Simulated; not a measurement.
# NiO2: symmetry broken, then relaxed, part 2 of 3

This session takes NiO2 and sets out to disturb the structure and relax it again and break the symmetry and see whether a relaxation comes back.

DFT PBE+D3(BJ), scalar-relativistic, plane waves, PAW. The steps go on from the part before.

### 6 Relaxing from there

Contents of input.yaml:

```yaml
crystal:
  lattice:
    - [2.4366534421, -1.4068195784, -0.0003836489]
    - [2.4366534421, 1.4068195784, -0.0003836489]
    - [-1.6073183404, 0.0, 4.481456585]
  atoms:
    - { symbol: Ni, position: [-0.0008745138, -0.007692773, 0.0057179812] }
    - { symbol: O, position: [0.7324303067, 0.7518970847, 0.2187293275] }
    - { symbol: O, position: [0.268444207, 0.2557956883, 0.7755526913] }
basis:
  ecutwfc: 420
kpoints:
  mp_grid: { grid: [10, 10, 6] }
hamiltonian:
  xc: pbe
  dispersion: d3bj
scf:
  occupations: { method: gaussian, width: 0.05 }
output:
  forces: true
  stress: true
  eigenvalues: true
relax:
  adjacent_minimum: "off"
  f_tol: 0.01
  max_steps: 80
  cell: { stress_tol: 0.1 }
```

Command:

```sh
dft run input.yaml --threads 1 --pin off --max-ram 2560MiB --backend cpu --events-out ev --progress --plain --runs-dir out
```

The log of the run:

```text
Warning: RAYON_NUM_THREADS=1 ignored (pool sized by the plan → 1); use --threads N
Engine: dft, aarch64-unknown-linux-gnu
[... 4 set-up lines as earlier in the session ...]
  parameter kappa = 0.804
  parameter beta = 0.06672455060314922
  exchange = pbe_x(kappa = kappa, mu = beta*pi^2/3)
  correlation = pbe_c(beta = beta)
Crystal: 3 atoms, lattice volume = 30.723 Å³
Basis set: ecut = 420 eV, 609 PW (Γ), exchange–correlation on 40×40×64 points (8 copies of the dense FFT grid, shifted against one another)
Bands: 19, of which v1, the nominal top of the filled ones, is band 15 counted from 1 (14 counted from 0)
Symmetry: 1 space group operations
Space group: P1 (ITA 1), of the structure as read, at distance tolerance 3.1e-5 Å
k-points: 304 of 600 (time reversal used)
Non-local potential: Ni, projectors of the file, l = 0: 3, l = 1: 2, l = 2: 3, l = 3: 1
Non-local potential: O, projectors of the file, l = 0: 2, l = 1: 2, l = 2: 1
PAW form: soft (Blöchl's): semilocal exchange-correlation on the pseudo side does not see the compensation charge
PAW one-centre angular grid: Ni, 590 points (default); XC on 64 Gauss nodes
PAW one-centre angular grid: O, 110 points (default); XC on 64 Gauss nodes
Initial density: superposition of atomic densities (neutral atoms: chi_scale 0, normalization atom), corrected by the library's trained network
Initial wavefunctions: pseudopotential atomic-orbital guess
Functional: x = pbe(κ = 0.804, μ = 0.2195149727645171), c = pbe(β = 0.06672455060314922)
SCF iter   1: F=—  HF=-6972.112231 eV  |F-HF|=—  |Δ(HF+E_count)|=         —  Δρ=1.01e-2  dr2=1.87e-2  ethr=1.77e-3  ⟨swp⟩=5.9  Hψ=24636  notcnv=0
preconditioner: auto → none  [insulator: Δε(μ)=0.894 eV  Ē_g=12.499 eV  σ=0.050 eV  W_gap=1.00  n_scr=8 (ndim 8)  ℏωp=31.4 eV  f_vac=0.161  D(μ)=0.00/eV (n_scr^D=0)  ε∞_Penn≈7.3]
SCF iter   2: F=—  HF=-6972.129841 eV  |F-HF|=—  |Δ(HF+E_count)|=   1.76e-2  Δρ=2.80e-2  dr2=1.94e-1  ethr=6.24e-5  ⟨swp⟩=2.2  Hψ=12508  notcnv=0
SCF iter   3: F=—  HF=-6972.110970 eV  |F-HF|=—  |Δ(HF+E_count)|=   1.89e-2  Δρ=6.83e-3  dr2=9.40e-3  ethr=6.24e-5  ⟨swp⟩=2.5  Hψ=10480  notcnv=0
SCF iter   4: F=—  HF=-6972.110645 eV  |F-HF|=—  |Δ(HF+E_count)|=   3.25e-4  Δρ=3.57e-3  dr2=5.01e-3  ethr=3.13e-5  ⟨swp⟩=2.0  Hψ=7608  notcnv=0
SCF iter   5: F=—  HF=-6972.110153 eV  |F-HF|=—  |Δ(HF+E_count)|=   4.92e-4  Δρ=1.09e-3  dr2=1.28e-4  ethr=1.67e-5  ⟨swp⟩=1.0  Hψ=5784  notcnv=0
SCF iter   6: F=—  HF=-6972.110168 eV  |F-HF|=—  |Δ(HF+E_count)|=   1.50e-5  Δρ=2.41e-4  dr2=3.97e-6  ethr=4.26e-7  ⟨swp⟩=2.2  Hψ=8109  notcnv=0
SCF iter   7: F=—  HF=-6972.110142 eV  |F-HF|=—  |Δ(HF+E_count)|=   2.63e-5  Δρ=3.61e-5  dr2=1.24e-7  ethr=1.32e-8  ⟨swp⟩=2.3  Hψ=9206  notcnv=0
SCF iter   8: F=-6972.110142 eV  HF=-6972.110142 eV  |F-HF|=7.22e-9  |Δ(HF+E_count)|=   1.18e-7  Δρ=8.28e-6  dr2=8.78e-9  ethr=3.33e-10  ⟨swp⟩=5.1  Hψ=25201  notcnv=0
SCF 1 converged in 8 iterations: F = -6972.110142 eV  dr2 = 8.78e-9
relax step   1: F+E_penalty+E_count = -6972.11014166 eV  Δ(F+E_penalty+E_count) = +0.000e0 eV  max|allowed force component| = 1.410e0 eV/Å  Δτ_max = 0.0000 Å  P = -5.787 GPa  Ω = 30.723 Å³  (8 SCF iters, dr2 threshold 1.00e-7 eV, accepted)
Crystal: 3 atoms, lattice volume = 31.248 Å³
Basis set: ecut = 420 eV, 619 PW (Γ), exchange–correlation on 40×40×64 points (8 copies of the dense FFT grid, shifted against one another)
Initial density: handed on by an earlier stage of this run
Initial wavefunctions: those handed on with the density
iter 1 solved again at ethr=3.22e-4 eV; its pass at ethr=3.10e-3 eV (dr2=9.67e-2 eV) is discarded
SCF iter   1: F=—  HF=-6972.181691 eV  |F-HF|=—  |Δ(HF+E_count)|=         —  Δρ=2.13e-2  dr2=9.68e-2  ethr=3.22e-4  ⟨swp⟩=1.0  Hψ=30944  notcnv=0
preconditioner: auto → none  [insulator: Δε(μ)=0.936 eV  Ē_g=12.565 eV  σ=0.050 eV  W_gap=1.00  n_scr=8 (ndim 8)  ℏωp=31.2 eV  f_vac=0.186  D(μ)=0.00/eV (n_scr^D=0)  ε∞_Penn≈7.1]
SCF iter   2: F=—  HF=-6972.297279 eV  |F-HF|=—  |Δ(HF+E_count)|=   1.16e-1  Δρ=7.04e-2  dr2=1.28e0  ethr=3.22e-4  ⟨swp⟩=3.6  Hψ=12411  notcnv=0  recentre
SCF iter   3: F=—  HF=-6972.172964 eV  |F-HF|=—  |Δ(HF+E_count)|=   1.24e-1  Δρ=9.87e-3  dr2=1.40e-2  ethr=3.22e-4  ⟨swp⟩=3.5  Hψ=13016  notcnv=0
SCF iter   4: F=—  HF=-6972.173136 eV  |F-HF|=—  |Δ(HF+E_count)|=   1.72e-4  Δρ=4.53e-3  dr2=6.43e-3  ethr=4.66e-5  ⟨swp⟩=2.8  Hψ=9357  notcnv=0
SCF iter   5: F=—  HF=-6972.172543 eV  |F-HF|=—  |Δ(HF+E_count)|=   5.94e-4  Δρ=2.05e-3  dr2=4.25e-4  ethr=2.14e-5  ⟨swp⟩=1.0  Hψ=5777  notcnv=0
SCF iter   6: F=—  HF=-6972.172639 eV  |F-HF|=—  |Δ(HF+E_count)|=   9.66e-5  Δρ=5.65e-4  dr2=3.05e-5  ethr=1.42e-6  ⟨swp⟩=1.4  Hψ=6571  notcnv=0
SCF iter   7: F=—  HF=-6972.172646 eV  |F-HF|=—  |Δ(HF+E_count)|=   6.24e-6  Δρ=1.12e-4  dr2=1.21e-6  ethr=1.02e-7  ⟨swp⟩=2.2  Hψ=9173  notcnv=0
SCF iter   8: F=-6972.172646 eV  HF=-6972.172646 eV  |F-HF|=1.04e-7  |Δ(HF+E_count)|=   5.41e-7  Δρ=2.43e-5  dr2=1.36e-7  ethr=1.00e-9  ⟨swp⟩=6.1  Hψ=28794  notcnv=0
SCF 2 converged in 8 iterations: F = -6972.172646 eV  dr2 = 1.36e-7
relax step   2: F+E_penalty+E_count = -6972.17264596 eV  Δ(F+E_penalty+E_count) = -6.250e-2 eV  max|allowed force component| = 7.029e-1 eV/Å  Δτ_max = 0.0477 Å  P = -4.070 GPa  Ω = 31.248 Å³  energy of the carried Pulay correction = -2.894e-3 eV  (8 SCF iters, dr2 threshold 3.00e-7 eV, accepted)
Crystal: 3 atoms, lattice volume = 29.986 Å³
Basis set: ecut = 420 eV, 575 PW (Γ), exchange–correlation on 40×40×64 points (8 copies of the dense FFT grid, shifted against one another)
iter 1 solved again at ethr=6.73e-5 eV; its pass at ethr=3.10e-3 eV (dr2=2.02e-2 eV) is discarded
SCF iter   1: F=—  HF=-6972.201389 eV  |F-HF|=—  |Δ(HF+E_count)|=         —  Δρ=1.35e-2  dr2=2.04e-2  ethr=6.73e-5  ⟨swp⟩=1.0  Hψ=32894  notcnv=0
preconditioner: auto → none  [insulator: Δε(μ)=0.966 eV  Ē_g=12.953 eV  σ=0.050 eV  W_gap=1.00  n_scr=8 (ndim 8)  ℏωp=31.8 eV  f_vac=0.168  D(μ)=0.00/eV (n_scr^D=0)  ε∞_Penn≈7.0]
SCF iter   2: F=—  HF=-6972.213259 eV  |F-HF|=—  |Δ(HF+E_count)|=   1.19e-2  Δρ=1.74e-2  dr2=1.08e-1  ethr=6.73e-5  ⟨swp⟩=2.1  Hψ=9939  notcnv=0  recentre
SCF iter   3: F=—  HF=-6972.201786 eV  |F-HF|=—  |Δ(HF+E_count)|=   1.15e-2  Δρ=9.82e-3  dr2=1.23e-2  ethr=6.73e-5  ⟨swp⟩=2.1  Hψ=9680  notcnv=0
SCF iter   4: F=—  HF=-6972.201733 eV  |F-HF|=—  |Δ(HF+E_count)|=   5.27e-5  Δρ=4.83e-3  dr2=1.15e-3  ethr=4.11e-5  ⟨swp⟩=2.0  Hψ=6496  notcnv=0
SCF iter   5: F=—  HF=-6972.202431 eV  |F-HF|=—  |Δ(HF+E_count)|=   6.98e-4  Δρ=2.18e-3  dr2=5.01e-4  ethr=3.83e-6  ⟨swp⟩=2.1  Hψ=8073  notcnv=0
SCF iter   6: F=—  HF=-6972.202504 eV  |F-HF|=—  |Δ(HF+E_count)|=   7.30e-5  Δρ=3.71e-4  dr2=1.38e-5  ethr=1.67e-6  ⟨swp⟩=2.2  Hψ=8494  notcnv=0
SCF iter   7: F=—  HF=-6972.202499 eV  |F-HF|=—  |Δ(HF+E_count)|=   4.49e-6  Δρ=1.74e-4  dr2=3.13e-6  ethr=4.59e-8  ⟨swp⟩=3.0  Hψ=10492  notcnv=0
SCF iter   8: F=-6972.202500 eV  HF=-6972.202500 eV  |F-HF|=1.36e-8  |Δ(HF+E_count)|=   5.97e-7  Δρ=3.96e-5  dr2=1.54e-7  ethr=1.00e-9  ⟨swp⟩=5.0  Hψ=29572  notcnv=0
SCF 3 converged in 8 iterations: F = -6972.202500 eV  dr2 = 1.54e-7
relax step   3: F+E_penalty+E_count = -6972.20249998 eV  Δ(F+E_penalty+E_count) = -2.985e-2 eV  max|allowed force component| = 1.539e-1 eV/Å  Δτ_max = 0.0210 Å  P = +3.737 GPa  Ω = 29.986 Å³  energy of the carried Pulay correction = +4.135e-3 eV  (8 SCF iters, dr2 threshold 3.00e-7 eV, accepted)
Crystal: 3 atoms, lattice volume = 30.877 Å³
iter 1 solved again at ethr=3.05e-5 eV; its pass at ethr=3.10e-3 eV (dr2=9.16e-3 eV) is discarded
SCF iter   1: F=—  HF=-6972.207811 eV  |F-HF|=—  |Δ(HF+E_count)|=         —  Δρ=6.55e-3  dr2=9.17e-3  ethr=3.05e-5  ⟨swp⟩=1.0  Hψ=34051  notcnv=0
preconditioner: auto → none  [insulator: Δε(μ)=0.946 eV  Ē_g=12.728 eV  σ=0.050 eV  W_gap=1.00  n_scr=8 (ndim 8)  ℏωp=31.3 eV  f_vac=0.190  D(μ)=0.00/eV (n_scr^D=0)  ε∞_Penn≈7.1]
SCF iter   2: F=—  HF=-6972.215409 eV  |F-HF|=—  |Δ(HF+E_count)|=   7.60e-3  Δρ=1.84e-2  dr2=8.24e-2  ethr=3.05e-5  ⟨swp⟩=2.1  Hψ=9942  notcnv=0  recentre
SCF iter   3: F=—  HF=-6972.207140 eV  |F-HF|=—  |Δ(HF+E_count)|=   8.27e-3  Δρ=4.46e-3  dr2=3.62e-3  ethr=3.05e-5  ⟨swp⟩=2.2  Hψ=10032  notcnv=0
SCF iter   4: F=—  HF=-6972.206967 eV  |F-HF|=—  |Δ(HF+E_count)|=   1.73e-4  Δρ=2.04e-3  dr2=4.59e-4  ethr=1.21e-5  ⟨swp⟩=1.1  Hψ=7688  notcnv=0
SCF iter   5: F=—  HF=-6972.207021 eV  |F-HF|=—  |Δ(HF+E_count)|=   5.41e-5  Δρ=8.75e-4  dr2=8.47e-5  ethr=1.53e-6  ⟨swp⟩=2.6  Hψ=8679  notcnv=0
SCF iter   6: F=—  HF=-6972.207062 eV  |F-HF|=—  |Δ(HF+E_count)|=   4.03e-5  Δρ=1.80e-4  dr2=3.83e-6  ethr=2.82e-7  ⟨swp⟩=1.5  Hψ=6928  notcnv=0
SCF iter   7: F=-6972.207063 eV  HF=-6972.207063 eV  |F-HF|=2.31e-8  |Δ(HF+E_count)|=   1.23e-6  Δρ=3.35e-5  dr2=1.06e-7  ethr=1.00e-9  ⟨swp⟩=3.9  Hψ=29472  notcnv=0
SCF 4 converged in 7 iterations: F = -6972.207063 eV  dr2 = 1.06e-7
relax step   4: F+E_penalty+E_count = -6972.20706299 eV  Δ(F+E_penalty+E_count) = -4.563e-3 eV  max|allowed force component| = 7.689e-2 eV/Å  Δτ_max = 0.0178 Å  P = -0.412 GPa  Ω = 30.877 Å³  energy of the carried Pulay correction = -8.527e-4 eV  (7 SCF iters, dr2 threshold 3.00e-7 eV, accepted)
Crystal: 3 atoms, lattice volume = 30.728 Å³
iter 1 solved again at ethr=2.04e-6 eV; its pass at ethr=3.10e-3 eV (dr2=6.12e-4 eV) is discarded
SCF iter   1: F=—  HF=-6972.208197 eV  |F-HF|=—  |Δ(HF+E_count)|=         —  Δρ=1.61e-3  dr2=6.09e-4  ethr=2.04e-6  ⟨swp⟩=2.0  Hψ=30042  notcnv=0
preconditioner: auto → none  [insulator: Δε(μ)=0.926 eV  Ē_g=12.758 eV  σ=0.050 eV  W_gap=1.00  n_scr=8 (ndim 8)  ℏωp=31.4 eV  f_vac=0.183  D(μ)=0.00/eV (n_scr^D=0)  ε∞_Penn≈7.1]
SCF iter   2: F=—  HF=-6972.208848 eV  |F-HF|=—  |Δ(HF+E_count)|=   6.51e-4  Δρ=4.83e-3  dr2=6.33e-3  ethr=2.03e-6  ⟨swp⟩=2.6  Hψ=10849  notcnv=0  recentre
SCF iter   3: F=—  HF=-6972.208155 eV  |F-HF|=—  |Δ(HF+E_count)|=   6.92e-4  Δρ=8.53e-4  dr2=9.00e-5  ethr=2.03e-6  ⟨swp⟩=2.0  Hψ=9108  notcnv=0
SCF iter   4: F=—  HF=-6972.208201 eV  |F-HF|=—  |Δ(HF+E_count)|=   4.62e-5  Δρ=7.77e-4  dr2=1.64e-4  ethr=3.00e-7  ⟨swp⟩=2.1  Hψ=7374  notcnv=0
SCF iter   5: F=—  HF=-6972.208186 eV  |F-HF|=—  |Δ(HF+E_count)|=   1.56e-5  Δρ=1.10e-4  dr2=9.34e-7  ethr=3.00e-7  ⟨swp⟩=1.5  Hψ=6996  notcnv=0
SCF iter   6: F=-6972.208186 eV  HF=-6972.208186 eV  |F-HF|=6.06e-9  |Δ(HF+E_count)|=   4.68e-7  Δρ=1.34e-5  dr2=2.47e-8  ethr=1.00e-9  ⟨swp⟩=6.0  Hψ=27664  notcnv=0
SCF 5 converged in 6 iterations: F = -6972.208186 eV  dr2 = 2.47e-8
relax step   5: F+E_penalty+E_count = -6972.20818630 eV  Δ(F+E_penalty+E_count) = -1.123e-3 eV  max|allowed force component| = 2.465e-3 eV/Å  Δτ_max = 0.0040 Å  P = -0.013 GPa  Ω = 30.728 Å³  energy of the carried Pulay correction = -3.050e-5 eV  (6 SCF iters, dr2 threshold 3.00e-7 eV, accepted)
Initial wavefunctions: pseudopotential atomic-orbital guess (no wavefunctions were taken with the density)
iter 1 solved again at ethr=8.68e-8 eV; its pass at ethr=3.10e-3 eV (dr2=2.60e-5 eV) is discarded
SCF iter   1: F=—  HF=-6972.208176 eV  |F-HF|=—  |Δ(HF+E_count)|=         —  Δρ=5.82e-5  dr2=5.36e-8  ethr=8.68e-8  ⟨swp⟩=4.0  Hψ=43227  notcnv=0
preconditioner: auto → none  [insulator: Δε(μ)=0.928 eV  Ē_g=12.757 eV  σ=0.050 eV  W_gap=1.00  n_scr=8 (ndim 8)  ℏωp=31.4 eV  f_vac=0.184  D(μ)=0.00/eV (n_scr^D=0)  ε∞_Penn≈7.1]
SCF iter   2: F=—  HF=-6972.208209 eV  |F-HF|=—  |Δ(HF+E_count)|=   3.36e-5  Δρ=3.70e-5  dr2=1.69e-7  ethr=1.79e-10  ⟨swp⟩=2.6  Hψ=10942  notcnv=0
SCF iter   3: F=—  HF=-6972.208211 eV  |F-HF|=—  |Δ(HF+E_count)|=   1.94e-6  Δρ=3.34e-5  dr2=1.77e-7  ethr=1.79e-10  ⟨swp⟩=2.1  Hψ=8654  notcnv=0
SCF iter   4: F=—  HF=-6972.208213 eV  |F-HF|=—  |Δ(HF+E_count)|=   2.33e-6  Δρ=1.20e-5  dr2=2.09e-8  ethr=1.79e-10  ⟨swp⟩=2.0  Hψ=7984  notcnv=0
SCF iter   5: F=—  HF=-6972.208214 eV  |F-HF|=—  |Δ(HF+E_count)|=   4.36e-7  Δρ=5.43e-6  dr2=3.25e-9  ethr=6.98e-11  ⟨swp⟩=1.1  Hψ=5799  notcnv=0
SCF iter   6: F=-6972.208214 eV  HF=-6972.208214 eV  |F-HF|=7.96e-9  |Δ(HF+E_count)|=   9.29e-8  Δρ=1.38e-6  dr2=1.05e-10  ethr=1.00e-12  ⟨swp⟩=4.1  Hψ=24914  notcnv=0
SCF 6 converged in 6 iterations: F = -6972.208214 eV  dr2 = 1.05e-10
relax step   6: F+E_penalty+E_count = -6972.20821402 eV  Δ(F+E_penalty+E_count) = -2.772e-5 eV  max|allowed force component| = 2.294e-3 eV/Å  Δτ_max = 0.0000 Å  P = -0.004 GPa  Ω = 30.728 Å³  stress off target by 3.10e-2 GPa  SCF on the basis re-selected at this cell (its energy is not comparable with the rows above)  (6 SCF iters)
basis re-selected at this cell: Δ(F+E_penalty+E_count) = -2.772e-5 eV, ΔP = +0.008 GPa vs the last step (what re-selecting the basis moved, of the pressure what is left beyond the Pulay correction that the steps carried, after the strain that the cell walked since its last selection, with what the two solves' SCF thresholds leave and, on support functions, any second-order correction that the steps lacked; it is no measure of the basis error at this ecutwfc). This SCF's stress stands 3.10e-2 GPa from its target on what of the cell is left free (relax.cell.stress_tol is 1.00e-1 GPa) and its largest allowed force component is 2.29e-3 eV/Å (relax.f_tol is 1.00e-2 eV/Å): within both
SCF converged after 6 iterations
Free energy (F): -6972.208214 eV
Harris-Foulkes:  -6972.208214 eV  (|F-HF|=7.96e-9)
Internal energy: -6972.208214 eV  (E = F + TS)
E sigma→0 (E₀):  -6972.208214 eV
Fermi energy:    8.063654 eV
--- Per-component energies (eV) ---
  E_band       = -493.433168
  E_kinetic    = 623.534878
  E_local      = -5882.800362  (includes V_loc(G=0)·N_el)
  E_nonlocal   = 722.113413
  E_hartree    = 2457.569838
  E_xc         = -231.021011
  E_vxc        = -295.876665  (∫ρ·V_xc dr)
  E_paw        = -1934.178277  (= ΣΔE_a)
  E_vpaw       = -575.549530  (= ΣTr[D̂ρ^β])
  E_aug_tail   = 0.004778  (compensation charges beyond the density's cutoff)
  E_ewald      = -2726.958310
  E_disp       = -0.473160  (pairwise vdW)
  E_smearing   = -0.000000  (= −TS)
  E_closure    = 0.000000  (closes the sum)
  Σ components = -6972.208214   (vs F -6972.208214, Δ=0.00e0)
--- Forces (eV/Å), atoms counted from 1 ---
  atom   1  Ni     0.00072455     0.00051907    -0.00115245
  atom   2  O     -0.00047212    -0.00038870     0.00229285
  atom   3  O     -0.00025333    -0.00013058    -0.00114249
  max |Σ_I F_I| component: 2.09e-6 eV/Å
--- Stress (GPa, compression-positive) ---
        0.006121      -0.002526      -0.013876
       -0.002527       0.006694       0.004700
       -0.013876       0.004701      -0.025474
  P = ⅓ Tr σ = -0.0042 GPa (-0.042 kbar)
--- Band table (eV; the first three rows and the last of 304) ---
  k-point 0: bands = ["-96.5901", "-57.0254", "-57.0253", "-56.7408", "-11.9862", "-9.4889", "1.7925", "2.1450", "2.1453", "5.4986", "5.4987", "6.5392", "6.5407", "7.0029", "7.2287", "9.8187", "9.8201", "15.3600", "18.6559"]
  k-point 1: bands = ["-96.5901", "-57.0254", "-57.0253", "-56.7408", "-11.9517", "-9.5507", "1.9726", "2.1494", "2.1495", "5.4993", "5.4993", "6.5244", "6.5251", "6.5633", "7.3958", "9.8279", "9.8287", "15.7098", "18.6042"]
  k-point 2: bands = ["-96.5901", "-57.0254", "-57.0253", "-56.7408", "-11.8776", "-9.6782", "2.1581", "2.1583", "2.3954", "5.5007", "5.5007", "5.8902", "6.4914", "6.4920", "7.4751", "9.8460", "9.8464", "16.5771", "18.3166"]
  k-point 303: bands = ["-96.5858", "-57.0729", "-57.0368", "-56.7340", "-10.0620", "-10.0248", "1.1636", "2.8315", "3.1334", "3.6220", "4.9203", "5.6259", "5.8568", "5.9933", "6.5956", "9.0214", "9.6777", "20.5433", "20.9512"]
--- Relaxed structure (5 steps of the walk, 5 accepted, 1 SCFs on fresh bases) ---
  F+E_penalty+E_count = -6972.20821402 eV   max|allowed force component| = 2.294e-3 eV/Å   (the final SCF, on the basis selected at the relaxed cell)
  cell:  # Å, volume = 30.7280 Å³
    - [2.4364955929345165, -1.4067535158915616, -0.0015371515560344655]
    - [2.4364945856705296, 1.4067521539244807, -0.002940286836371078]
    - [-1.6106253029348911, -0.0022342846745777413, 4.483990139453794]
  atoms:
    - { symbol: Ni, position: [2.8520776135790827e-6, -7.663614672816467e-6, 5.5734354114343234e-6] }
    - { symbol: O, position: [0.7359409929726637, 0.7366112663580695, 0.2100462542468134] }
    - { symbol: O, position: [0.26405615484972284, 0.2633963972566036, 0.7899481723177751] }
```

It took 99 s on 1 thread of Arm Neoverse V2, shared host; peak memory 0.47 GiB.

Relaxation path:

| step | energy from step 1 (eV/cell) | largest force component (eV/Å) | pressure (GPa) | volume (Å³) |
| --- | --- | --- | --- | --- |
| 1 | 0.0000 | 1.4102 | -5.79 | 30.72 |
| 2 | -0.0625 | 0.7029 | -4.07 | 31.25 |
| 3 | -0.0924 | 0.1539 | 3.74 | 29.99 |
| 4 | -0.0969 | 0.0769 | -0.41 | 30.88 |
| 5 | -0.0980 | 0.0025 | -0.01 | 30.73 |
| 6 | -0.0981 | 0.0023 | 0.00 | 30.73 |

Step 1 is the start. Step 6 repeats the geometry before it on a plane-wave basis chosen anew for that cell, so its energy need not be comparable with the rows above.

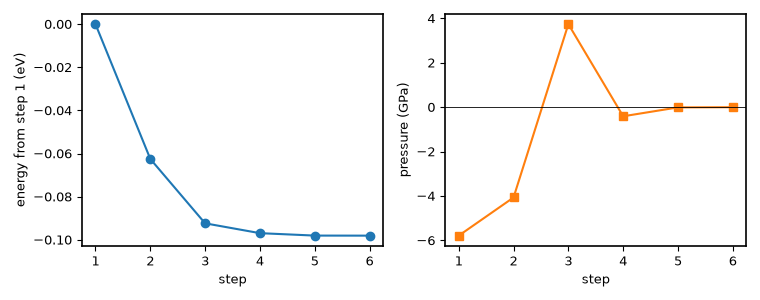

Energy and pressure along the relaxation.

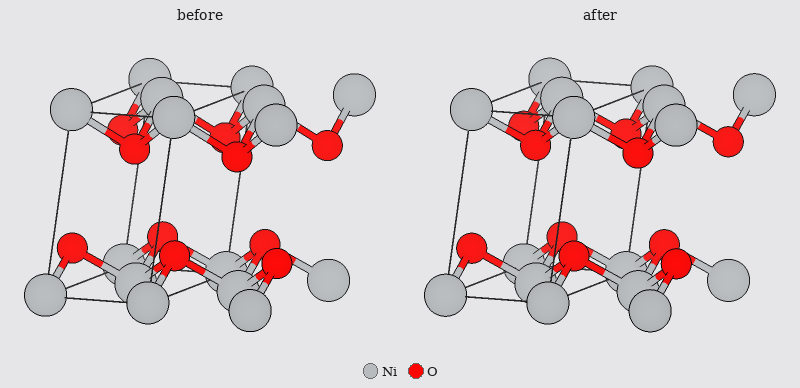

Before and after, at one scale. The change is too small to see at this scale.

|  | before | after | change |
| --- | --- | --- | --- |
| a (Å) | 2.814 | 2.813 | 0.0 % |
| b (Å) | 2.814 | 2.813 | 0.0 % |
| c (Å) | 4.761 | 4.764 | +0.1 % |
| α (°) | 107.01 | 107.10 | +0.1 % |
| β (°) | 107.01 | 107.04 | 0.0 % |
| volume (Å³/atom) | 10.24 | 10.24 | 0.0 % |
| shortest distance (Å) | 1.845 | 1.877 | +1.8 % |
| space group (0.01 Å) | P1 | C2/m | changed |

### 7 The disturbance

Cell sheared at random, sigma 0.1, atoms nudged by 0.01 Å. Displacements in the unstrained cell, with the mean shift removed:

| atom | ux (Å) | uy (Å) | uz (Å) |
| --- | --- | --- | --- |
| Ni1 | 0.003 | 0.000 | 0.000 |
| O2 | -0.002 | -0.001 | 0.004 |
| O3 | 0.000 | 0.002 | -0.004 |

Strain (xx, yy, zz, yz, xz, xy; engineering shear): (-0.0872, 0.0492, 0.0379, 0.0161, 0.0838, 0.0018).

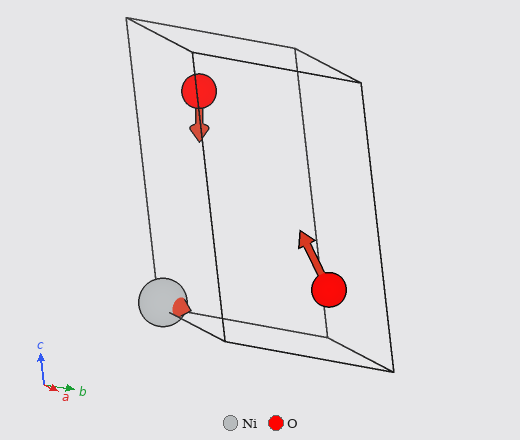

The displacements as arrows, enlarged. Each atom of the cell is drawn once.

### 8 The disturbed cell, one point

Contents of input.yaml:

```yaml
crystal:
  lattice:
    - [2.223036439, -1.473926147, 0.0903599591]
    - [2.2255103197, 1.4782047888, 0.1130705407]
    - [-1.2794286561, 0.0347593157, 4.5840905595]
  atoms:
    - { symbol: Ni, position: [0.0007044762, 0.0004367841, 9.2685e-06] }
    - { symbol: O, position: [0.7361627292, 0.7353351215, 0.2109383985] }
    - { symbol: O, position: [0.2631327947, 0.2642280944, 0.789052333] }
basis:
  ecutwfc: 420
kpoints:
  mp_grid: { grid: [10, 10, 6] }
hamiltonian:
  xc: pbe
  dispersion: d3bj
scf:
  occupations: { method: gaussian, width: 0.05 }
output:
  forces: true
  stress: true
  eigenvalues: true
```

Command:

```sh
dft run input.yaml --threads 1 --pin off --max-ram 2560MiB --backend cpu --events-out ev --progress --plain --runs-dir out
```

The log of the run (excerpt; [...] marks lines left out):

```text
Warning: RAYON_NUM_THREADS=1 ignored (pool sized by the plan → 1); use --threads N
[...]
[... 4 set-up lines as earlier in the session ...]
[...]
Crystal: 3 atoms, lattice volume = 30.483 Å³
[...]
  atom   3  O      2.64532782     0.10637216    -0.54866458
[...]
--- Stress (GPa, compression-positive) ---
       46.095322      -0.459310     -24.251573
       -0.459306     -10.930428      -1.327843
      -24.251565      -1.327844       3.604903
  P = ⅓ Tr σ = 12.9233 GPa (129.233 kbar)
--- Band table (eV; the first three rows and the last of 304) ---
  k-point 0: bands = ["-96.5799", "-57.1496", "-56.8907", "-56.7360", "-12.0976", "-9.7212", "1.5525", "2.1064", "2.1583", "5.4508", "5.6719", "6.5907", "6.6724", "6.9794", "7.1965", "9.5401", "10.3504", "15.7453", "18.7698"]
[...]
```

Run time: 14 s. Hardware: 1 thread of Arm Neoverse V2, shared host; peak memory 0.44 GiB.

(Part 2 of 3 ends here.)
